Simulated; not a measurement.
# Phonon dispersion of BaSi₂

BaSi₂ (space group P3̄m1, No. 164), with a = 4.045 Å and c = 5.192 Å. Frequencies computed with PBEsol by density-functional perturbation theory on 3 × 3 × 2 wavevectors (a plane-wave cutoff of 585 eV and 12 × 12 × 8 k-points). Acoustic and optical branches have colours of their own. The density of states beside it is slightly smoothed.

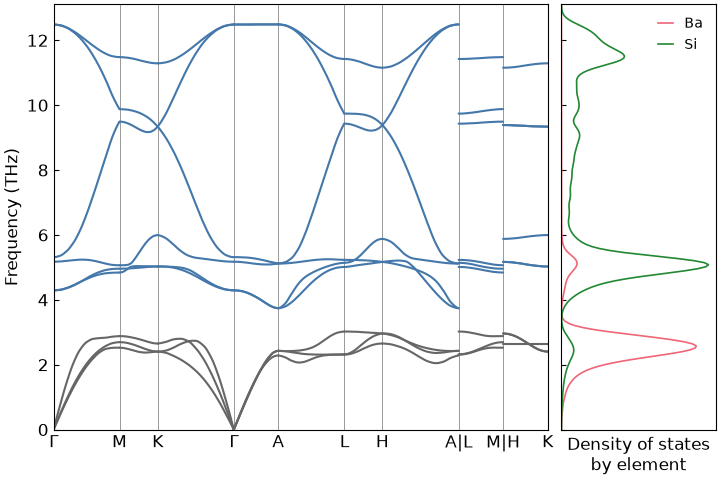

With three atoms in the primitive cell there are nine branches, three of them acoustic. A gap from 3.02 to 3.74 THz parts the acoustic from the optical branches. Ba has most of the kinetic energy under the gap (about 90 %), Si over it (about 95 %). Half of the modes lie below 5.04 THz.

Cost of the run (DFPT phonons and electron-phonon coupling, PBEsol, BaSi2, 3 atoms, k-mesh 12×12×8, cutoff 585 eV, q-mesh 3×3×2): 6.3 min of wall time on 16 threads of Arm Neoverse V1, shared host.
